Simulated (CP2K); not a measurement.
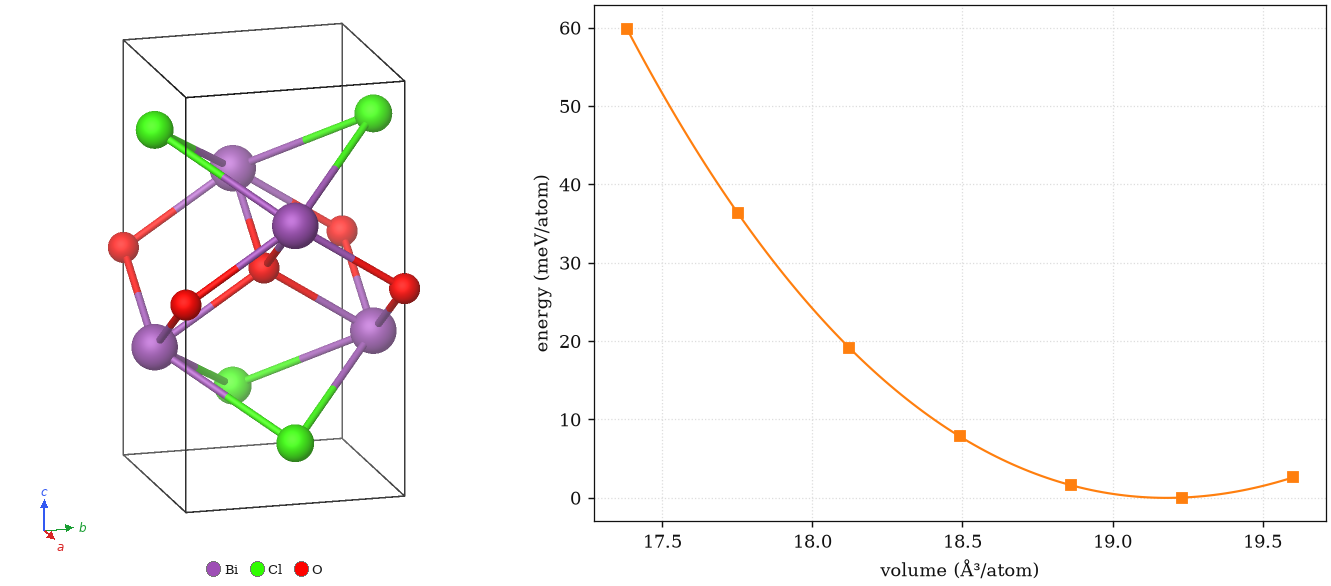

The picture above shows the energy against volume for BiClO, space group P4/nmm (No. 129). The conventional cell is drawn beside the plot.

The given structure:
```xyz
6
Lattice="3.8855 0.0000 0.0000 0.0000 3.8855 0.0000 0.0000 0.0000 7.3489" Properties=species:S:1:pos:R:3 pbc="T T T"
Bi    0.0000    1.9428    4.9308
Bi    1.9428    0.0000    2.4181
Cl    1.9428    0.0000    6.2671
Cl    0.0000    1.9428    1.0818
O     1.9428    1.9428    3.6745
O     0.0000    0.0000    3.6745
```

How it was computed, with CP2K 2026.2: DFT in Gaussian orbitals with a plane-wave density, no spin polarisation; energies at scaled volumes of the given cell, shape and fractions fixed, counted from the fit's minimum, third-order Birch-Murnaghan fit. Level: PBEsol.

- k mesh: 7×7×4
- occupations: Fermi–Dirac
- smearing width: 0.05 eV
- potentials: GTH PBE with UZH TZVP basis
- density cutoff: 8163 eV
- program settings: ngrids 5, basis sets Bi TZVP-MOLOPT-PBE-GTH-q5, basis sets Cl TZVP-MOLOPT-PBE-GTH-q7, basis sets O TZVP-MOLOPT-PBE-GTH-q6, cutoff ry 600 Ry

From this curve and the settings, what does the calculation give for the pressure at the same points?

The pressure falls from 11.67 GPa at volume 17.38 Å³/atom to −1.96 GPa at 19.60 Å³/atom, and changes sign near 19.18 Å³/atom.

```
volume (Å³/atom)  pressure (GPa)
           17.38           11.67
           17.75            8.76
           18.12            6.14
           18.49            3.78
           18.86            1.66
           19.23           -0.25
           19.60           -1.96
```

Caveats: spin-orbit coupling left out, heavy elements; shape and atomic fractions are frozen while scaling, which makes layered, chain and framework solids too stiff.

The PBEsol equation of state behind this (6 atoms in its input) took 3 min on 3 threads of Arm Neoverse V2. The host was shared with other jobs, which can slow a run.
